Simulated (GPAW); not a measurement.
# Ti₃InC: near-edge structure at the Ti L₃ edge

Ti₃InC, cubic, space group Pm3̄m (No. 221), a = 4.236 Å. Nearest to the absorbing atom are two C at 2.12 Å. GPAW gave the spectrum, with LDA and dipole transitions into the empty bands. One of the 20 atoms of the repeated cell carries a core hole, and the excited electron sits in the lowest empty state. The lines are broadened by a Gaussian of 0.9 eV full width that widens to 3.5 eV at 25 eV.

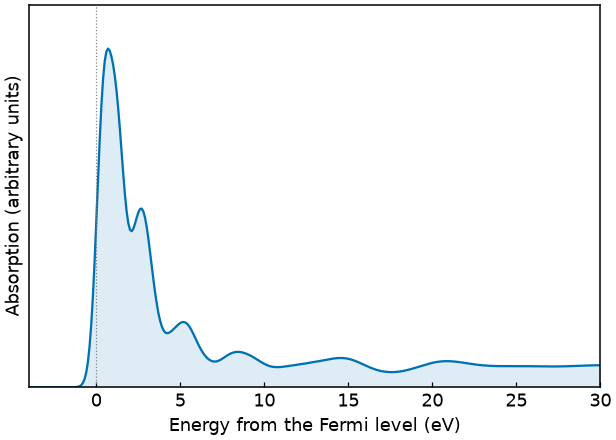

## Questions

1. Which states does this edge probe?
2. At what energy does the absorption peak in the range shown?

## Answers

1. From a 2p level the dipole rule allows empty d and s states of the Ti atom; the d states dominate as a rule.
2. 0.7 eV above the Fermi level.

The L₂ edge, which follows at higher energy, isn't included. The coupling between the 2p hole and the 3d electrons, which reshapes the L edges of such metals, is left out. Only 7.3 Å part a hole from its images, so a larger cell could change the shape somewhat. The structure is taken as given: this run doesn't tell whether it is the form that the compound takes at room conditions.

Values given without a source come from calculations.

What the underlying runs cost (GPAW, LDA, Ti3InC, cutoff 430 eV), all on 4 MPI ranks of Arm Neoverse V2, shared host:

| run | atoms | k-mesh | spectrum's k-mesh | empty bands | core hole | wall time |
| --- | --- | --- | --- | --- | --- | --- |
| SCF | 5 | 6×6×6 | – | – | – | 18 s |
| core-level spectrum | 20 | 4×4×4 | 5×5×5 | 243 | XCH | 16 min |
